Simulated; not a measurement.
# LiPd: phonons at three volumes

LiPd in the cubic space group Pm3̄m; a = 2.938 Å. Phonons computed with PBEsol in the unnamed code at this volume V and at 0.97 and 1.03 V.

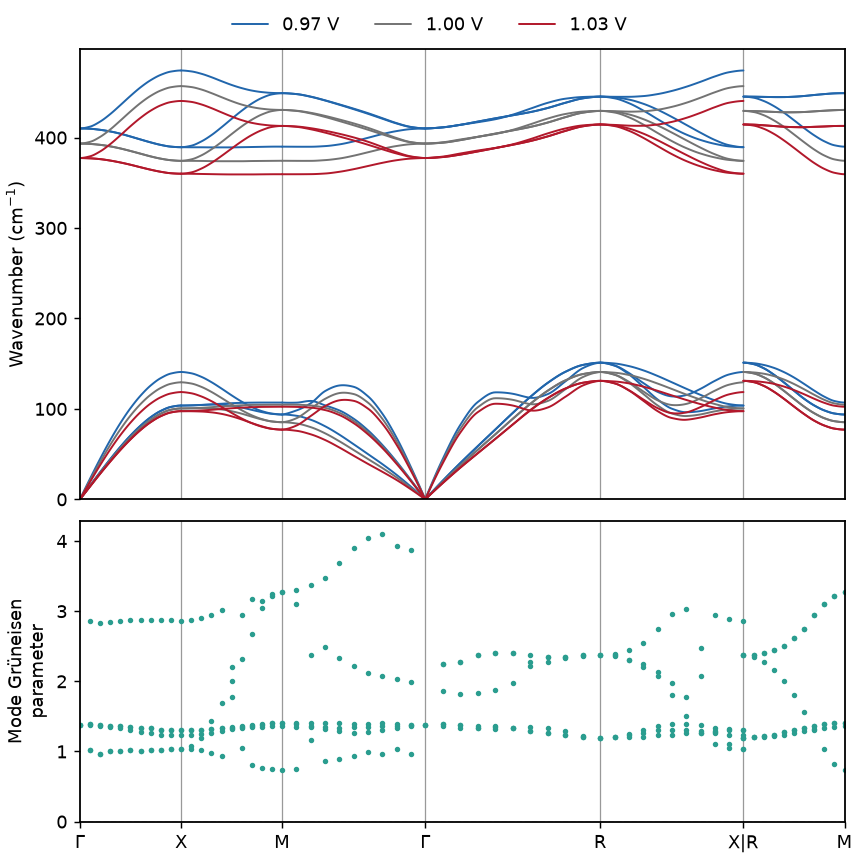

From 97 to 103 % of the volume the highest frequency goes from 474 cm⁻¹ to 440 cm⁻¹. Every branch softens as the crystal expands. The lower panel gives the mode Grüneisen parameters, −d ln ω / d ln V, one dot for each branch and wavevector. Their median on this path is 1.37.

Measured cost of this study's runs, whether or not they are used above (unnamed code, PBEsol, LiPd, 2 atoms, cutoff 420 eV), all on 4 threads of Arm Neoverse V2, shared host:

| run | k-mesh | q-mesh | runs | wall time |
| --- | --- | --- | --- | --- |
| SCF | 6×6×6 | – | 1 | 0.32 s |
| cell relaxation | 14×14×14 | – | 1 | 1.9 s |
| cell relaxation | 16×16×16 | – | 1 | 2.3 s |
| DFPT phonons | 16×16×16 | – | 1 | 8 s |
| DFPT phonons | 16×16×16 | 4×4×4 | 3 | 3.9 to 4.1 min each |
| SCF | 16×16×16 | – | 2 | 0.82 to 1.1 s each |
